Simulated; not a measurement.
# Run report: CH4BrClMg, single-point calculation

CH4BrClMg, computed with RKS wB97M-V/def2-SVP.

The geometry is the product side of a reaction. The reaction was set up to form Mg1–Br5 and C2–H4 and to break Mg1–C2 and H4–Br5 (atoms counted from 1 in the order of the input); sticks are drawn by distance alone. The geometry comes from this level: PBE0-D4/def2-TZVP.

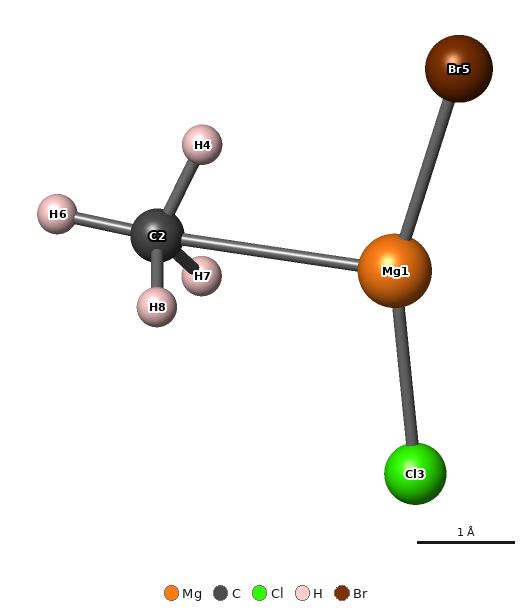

Fig. 1: The input geometry (ball-and-stick view, seen at a tilt; atoms are numbered from 1 in the order of the input). Sticks mark near contacts. Bond lengths as drawn: Br–Mg 2.34 Å, Cl–Mg 2.19 Å, C–H 1.09 to 1.10 Å and C–Mg 2.56 Å.

### Summary

```json
{"quantity": "outcome", "value": "converged"}
{"quantity": "total energy", "value": "−89099.3328 eV"}
{"quantity": "SCF solution under orbital rotations", "value": "stable"}
{"quantity": "hardware", "value": "4 threads of Arm Neoverse V2, 23 GiB of memory available, shared host"}
{"quantity": "wall time", "value": "5 s (CPU time 19 s)"}
{"quantity": "peak memory", "value": "0.45 GiB"}
```

### The input
```yaml
crystal:
  periodic: [false, false, false]
  atoms:
    - {symbol: Mg, position_ang: [-0.884145, -0.361627, -1.163212]}
    - {symbol: C, position_ang: [0.630962, 0.232004, 0.818978]}
    - {symbol: Cl, position_ang: [-0.277115, -2.435957, -1.489488]}
    - {symbol: H, position_ang: [-0.054987, 1.056981, 0.597886]}
    - {symbol: Br, position_ang: [-2.077034, 1.616493, -1.531655]}
    - {symbol: H, position_ang: [1.245738, 0.550167, 1.659504]}
    - {symbol: H, position_ang: [0.108202, -0.679703, 1.122866]}
    - {symbol: H, position_ang: [1.308278, 0.021643, -0.014779]}
basis:
  gaussian: {orbitals: def2-SVP}
hamiltonian: {xc: {name: wB97M-V}}
```

Launch command:
```bash
dft run in.yaml --threads 4 --pin off --events-out ev --progress --plain --max-ram 9574MiB
```

### What the program printed
```
Functional definition: wB97M-V
  name "wB97M-V"
  cite "Mardirossian & Head-Gordon, J. Chem. Phys. 144, 214110 (2016) doi:10.1063/1.4952647"
  cite "Becke, J. Chem. Phys. 107, 8554 (1997) doi:10.1063/1.475007"
  cite "Vydrov & Van Voorhis, J. Chem. Phys. 133, 244103 (2010) doi:10.1063/1.3521275"
  # Of w^i u^j: cxij and so on, Table III.
  parameter omega = 0.3/bohr
  parameter cx = 0.15
  parameter cx01 = 1.007
  parameter cx10 = 0.259
  parameter css00 = 0.443
  parameter css04 = -1.437
  parameter css10 = -4.535
  parameter css20 = -3.390
  parameter css43 = 4.278
  parameter cos00 = 1.000
  parameter cos10 = 1.358
  parameter cos20 = 2.924
  parameter cos21 = -8.812
  parameter cos60 = -1.390
  parameter cos61 = 9.142
  parameter b = 6.0
  parameter c = 0.01
  gx(w, u) = 1 - cx + cx01*u + cx10*w
  gss(w, u) = css00 + css04*u^4 + css10*w + css20*w^2 + css43*w^4*u^3
  gos(w, u) = cos00 + cos10*w + (cos20 + cos21*u)*w^2 + (cos60 + cos61*u)*w^6
  exchange = spin_sum(e_x_unif_sr(omega)*gx(b97_w, b97_u_x)) + cx*exact_x_sr(omega) + exact_x_lr(omega)
  correlation = spin_sum(e_c_pw_mod_same_spin*gss(b97_w, b97_u_same))
      + integral(e_c_pw_mod_opposite_spin*gos(b97_w_opposite, b97_u_opposite)) + vv10(b, c)
964 factors; integrals over basis functions are off by at most 1.3e-3 eV
277 factors; integrals over basis functions are off by at most 1.1e-5 eV
mean field evaluation 1: about -89096.7091 eV, gradient 3.0e1 eV
mean field evaluation 2: about -89098.3216 eV, gradient 1.9e1 eV
mean field evaluation 4: about -89099.2264 eV, gradient 5.2e-1 eV
mean field evaluation 8: about -89099.3327 eV, gradient 1.7e-2 eV
mean field evaluation 16: about -89099.3327 eV, gradient 5.4e-5 eV
mean field -89099.33272631 eV, -3274.3400839949 hartree, gradient 5.4e-5 eV, S^2 0.000000; 0 other end points of the search recorded, 0 dependent functions left out
reference -89099.33278189 eV, -3274.3400860376 hartree; 37, 37 occupied and 65, 65 virtual orbitals, 964 factors
Total energy: -89099.33278189 eV, -3274.3400860376 hartree
```
